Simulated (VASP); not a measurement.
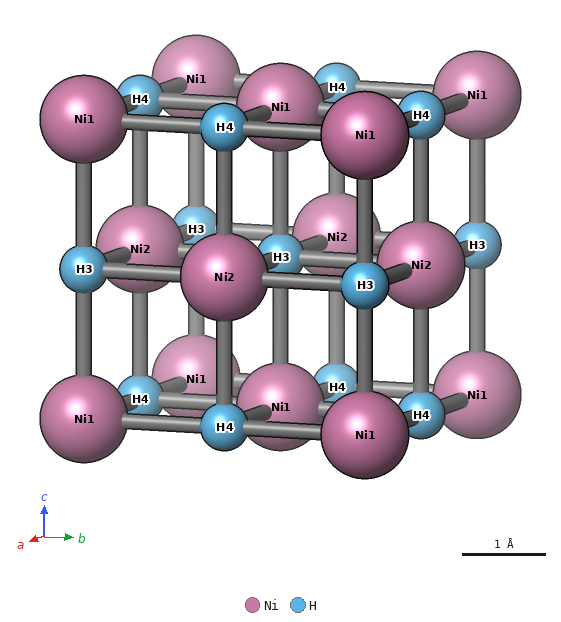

**Figure 1.** The structure as given in the input (ball-and-stick view of the cell 2 times as large as that of the calculation, set on its symmetry axes, seen slightly off an axis; atoms are numbered from 1 in the order of the input).

# Core levels calculation of NiH (part 1 of 2)

The run: core levels calculation of NiH (Fm-3m, 4 atoms in the cell). Method and program: Kohn-Sham DFT of a periodic cell, revPBE with D3, VASP PAW PBE potentials, recommended, spin-polarised (VASP 6.6.1).

The structure derives from a Materials Project entry.

OSZICAR:
```
N       E                     dE             d eps       ncg     rms          rms(c)
DAV:   1     0.102544119224E+03    0.10254E+03   -0.10582E+04 12120   0.201E+03
DAV:   2    -0.154381925340E+02   -0.11798E+03   -0.11410E+03 11823   0.309E+02
DAV:   3    -0.187564713699E+02   -0.33183E+01   -0.32761E+01 13489   0.727E+01
DAV:   4    -0.187943610811E+02   -0.37890E-01   -0.37873E-01 15364   0.646E+00
DAV:   5    -0.187950643152E+02   -0.70323E-03   -0.70322E-03 13962   0.773E-01    0.161E+01
RMM:   6    -0.175951959798E+02    0.11999E+01   -0.15624E+01 12438   0.583E+01    0.976E+00
RMM:   7    -0.169738775118E+02    0.62132E+00   -0.34256E+00 11965   0.305E+01    0.380E+00
RMM:   8    -0.169474858484E+02    0.26392E-01   -0.11173E-01 12876   0.271E+00    0.964E-01
RMM:   9    -0.169484731071E+02   -0.98726E-03   -0.17711E-02 13229   0.173E+00    0.318E-01
RMM:  10    -0.169487085157E+02   -0.23541E-03   -0.31359E-03 13665   0.486E-01    0.154E-01
RMM:  11    -0.169487025294E+02    0.59863E-05   -0.46051E-04 12751   0.274E-01    0.554E-02
RMM:  12    -0.169487117992E+02   -0.92698E-05   -0.12854E-04 14929   0.124E-01    0.155E-02
RMM:  13    -0.169487127835E+02   -0.98429E-06   -0.31782E-05 14368   0.462E-02    0.112E-02
RMM:  14    -0.169487129904E+02   -0.20694E-06   -0.53253E-06 10451   0.207E-02
   1 F= -.18786284E+02 E0= -.18786225E+02  d E =-.117870E-03  mag=     0.0000
```

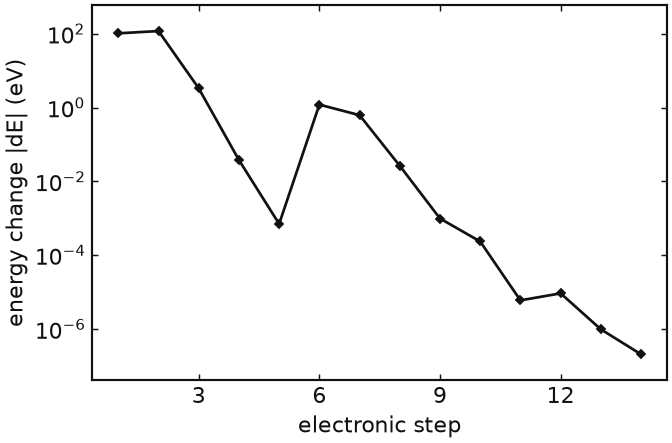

**Figure 2.** Convergence of the self-consistent field: energy change |dE| against the electronic step. It takes 14 electronic steps. The density is held fixed in the first few steps, and dE rises again when its update begins.

Parts of OUTCAR:
```
SYSTEM = NiH
   PREC = Accurate
   ENCUT = 520
   EDIFF = 1E-6
   ISMEAR = 0
   LREAL = .False.
   LASPH = .True.
   NELM = 100
   ISIF = 2
   ISPIN = 2
   LORBIT = 11
   GGA = RE
   IVDW = 11
 IVDW          = 11
 VDW_S6        =  1.00000000  s6, scaling of the dipole-dipole dispersion
 VDW_S8        =  1.00999999  s8, scaling of the dipole-quadrupole dispersion
 VDW_RADIUS    = 50.20216178  two-body interaction cutoff (in Angstroms)
 VDW_CNRADIUS  = 21.16708996  CN, coordination number cutoff (in Angstroms)

 ion  position               nearest neighbor table
   1  0.000  0.000  0.000-   4 1.84   3 1.84   4 1.84   4 1.84   4 1.84   3 1.84   2 2.60   2 2.60
                             2 2.60   2 2.60   2 2.60   2 2.60   2 2.60   2 2.60
   2  0.500  0.500  0.000-   3 1.84   3 1.84   4 1.84   3 1.84   3 1.84   4 1.84   1 2.60   1 2.60
                             1 2.60   1 2.60   1 2.60   1 2.60   1 2.60   1 2.60
   3  0.500  0.000  0.500-   2 1.84   1 1.84   2 1.84   2 1.84   2 1.84   1 1.84
   4  0.000  0.500  0.500-   1 1.84   1 1.84   2 1.84   1 1.84   1 1.84   2 1.84

  LATTYP: Found a simple tetragonal cell.
 ALAT       =     2.6002738124
 C/A-ratio  =     1.4142135624

  Lattice vectors:

 A1 = (   1.8386712457,  -1.8386712457,   0.0000000000)
 A2 = (   1.8386712457,   1.8386712457,   0.0000000000)
 A3 = (   0.0000000000,   0.0000000000,   3.6773424914)

Analysis of symmetry for initial positions (statically):
=====================================================================
 Subroutine PRICEL returns following result:

  LATTYP: Found a face centered cubic cell.
 ALAT       =     3.6773424914

  Lattice vectors:

 A1 = (   1.8386712457,   0.0000000000,   1.8386712457)
 A2 = (   1.8386712457,   1.8386712457,   0.0000000000)
 A3 = (   0.0000000000,   1.8386712457,   1.8386712457)

   2 primitive cells build up your supercell.

 Routine SETGRP: Setting up the symmetry group for a
 simple tetragonal supercell.

 Subroutine GETGRP returns: Found 16 space group operations
 (whereof 16 operations were pure point group operations)
 out of a pool of 16 trial point group operations.

The static configuration has the point symmetry D_4h.

Analysis of symmetry for dynamics (positions and initial velocities):
=====================================================================
 Subroutine PRICEL returns following result:

  LATTYP: Found a face centered cubic cell.
 ALAT       =     3.6773424914

  Lattice vectors:

 A1 = (   1.8386712457,   0.0000000000,   1.8386712457)
 A2 = (   1.8386712457,   1.8386712457,   0.0000000000)
 A3 = (   0.0000000000,   1.8386712457,   1.8386712457)

   2 primitive cells build up your supercell.

 Routine SETGRP: Setting up the symmetry group for a
 simple tetragonal supercell.

 Subroutine GETGRP returns: Found 16 space group operations
 (whereof 16 operations were pure point group operations)
 out of a pool of 16 trial point group operations.

The dynamic configuration has the point symmetry D_4h.

Analysis of structural, dynamic, and magnetic symmetry:
=====================================================================
 Subroutine PRICEL returns following result:

  LATTYP: Found a face centered cubic cell.
 ALAT       =     3.6773424914

  Lattice vectors:

 A1 = (   1.8386712457,   0.0000000000,   1.8386712457)
 A2 = (   1.8386712457,   1.8386712457,   0.0000000000)
 A3 = (   0.0000000000,   1.8386712457,   1.8386712457)

   2 primitive cells build up your supercell.

 Routine SETGRP: Setting up the symmetry group for a
 simple tetragonal supercell.

 Subroutine GETGRP returns: Found 16 space group operations
 (whereof 16 operations were pure point group operations)
 out of a pool of 16 trial point group operations.

The overall configuration has the point symmetry D_4h.

 Subroutine INISYM returns: Found 16 space group operations
 (whereof 16 operations are pure point group operations),
 and found     2 'primitive' translations

----------------------------------------------------------------------------------------

                                     Primitive cell

  volume of cell :      12.4320

  direct lattice vectors                    reciprocal lattice vectors
     1.838671246  0.000000000  1.838671246     0.271935508 -0.271935508  0.271935508
     1.838671246  1.838671246  0.000000000     0.271935508  0.271935508 -0.271935508
     0.000000000  1.838671246  1.838671246    -0.271935508  0.271935508  0.271935508

  length of vectors
     2.600273812  2.600273812  2.600273812     0.471006117  0.471006117  0.471006117

  position of ions in fractional coordinates (direct lattice)
     0.000000000  0.000000000  0.000000000
     0.500000000  0.500000000  0.500000000

  ion indices of the primitive-cell ions
   primitive index   ion index
                 1           1
                 2           3

----------------------------------------------------------------------------------------

 KPOINTS: Automatic mesh

Automatic generation of k-mesh.
 Grid dimensions read from file:
 generate k-points for:   12   12   12

 Generating k-lattice:

  Cartesian coordinates                     Fractional coordinates (reciprocal lattice)
     0.000000000  0.000000000  0.022661292     0.083333333  0.000000000  0.000000000
     0.022661292 -0.022661292  0.000000000     0.000000000  0.083333333  0.000000000
     0.022661292  0.022661292 -0.022661292     0.000000000  0.000000000  0.083333333

  Length of vectors
     0.022661292  0.032047907  0.039250510

  Shift w.r.t. Gamma in fractional coordinates (k-lattice)
     0.000000000  0.000000000  0.000000000

 Subroutine IBZKPT returns following result:
 ===========================================

 Found    196 irreducible k-points:

 Following reciprocal coordinates:
            Coordinates               Weight
  0.000000  0.000000  0.000000      1.000000
  0.083333  0.000000  0.000000      2.000000
  0.166667  0.000000  0.000000      2.000000
  0.250000  0.000000  0.000000      2.000000
  0.333333  0.000000  0.000000      2.000000
  0.416667  0.000000  0.000000      2.000000
  0.500000  0.000000  0.000000      1.000000
  0.000000  0.083333  0.000000      4.000000
  0.083333  0.083333  0.000000      8.000000
  0.166667  0.083333  0.000000      8.000000
  0.250000  0.083333  0.000000      8.000000
  0.333333  0.083333  0.000000      8.000000
  0.416667  0.083333  0.000000      8.000000
  0.500000  0.083333  0.000000      4.000000
  0.000000  0.166667  0.000000      4.000000
  0.083333  0.166667  0.000000      8.000000
  0.166667  0.166667  0.000000      8.000000
  0.250000  0.166667  0.000000      8.000000
  0.333333  0.166667  0.000000      8.000000
  0.416667  0.166667  0.000000      8.000000
  0.500000  0.166667  0.000000      4.000000
  0.000000  0.250000  0.000000      4.000000
  0.083333  0.250000  0.000000      8.000000
  0.166667  0.250000  0.000000      8.000000
  0.250000  0.250000  0.000000      8.000000
  0.333333  0.250000  0.000000      8.000000
  0.416667  0.250000  0.000000      8.000000
  0.500000  0.250000  0.000000      4.000000
  0.000000  0.333333  0.000000      4.000000
  0.083333  0.333333  0.000000      8.000000
  0.166667  0.333333  0.000000      8.000000
  0.250000  0.333333  0.000000      8.000000
  0.333333  0.333333  0.000000      8.000000
  0.416667  0.333333  0.000000      8.000000
  0.500000  0.333333  0.000000      4.000000
  0.000000  0.416667  0.000000      4.000000
  0.083333  0.416667  0.000000      8.000000
  0.166667  0.416667  0.000000      8.000000
  0.250000  0.416667  0.000000      8.000000
  0.333333  0.416667  0.000000      8.000000
  0.416667  0.416667  0.000000      8.000000
  0.500000  0.416667  0.000000      4.000000
  0.000000  0.500000  0.000000      2.000000
  0.083333  0.500000  0.000000      4.000000
  0.166667  0.500000  0.000000      4.000000
  0.250000  0.500000  0.000000      4.000000
  0.333333  0.500000  0.000000      4.000000
  0.416667  0.500000  0.000000      4.000000
  0.500000  0.500000  0.000000      2.000000
  0.000000  0.083333  0.083333      8.000000
 [... further k-points ...]
```

Timing: the VASP run behind this (4 atoms in its input) needed 71 s of wall time on one MPI rank of Intel Xeon Platinum 8488C (Sapphire Rapids). The command was `mpirun -np 1 vasp_std > vasp.out`. The host was shared with other jobs.
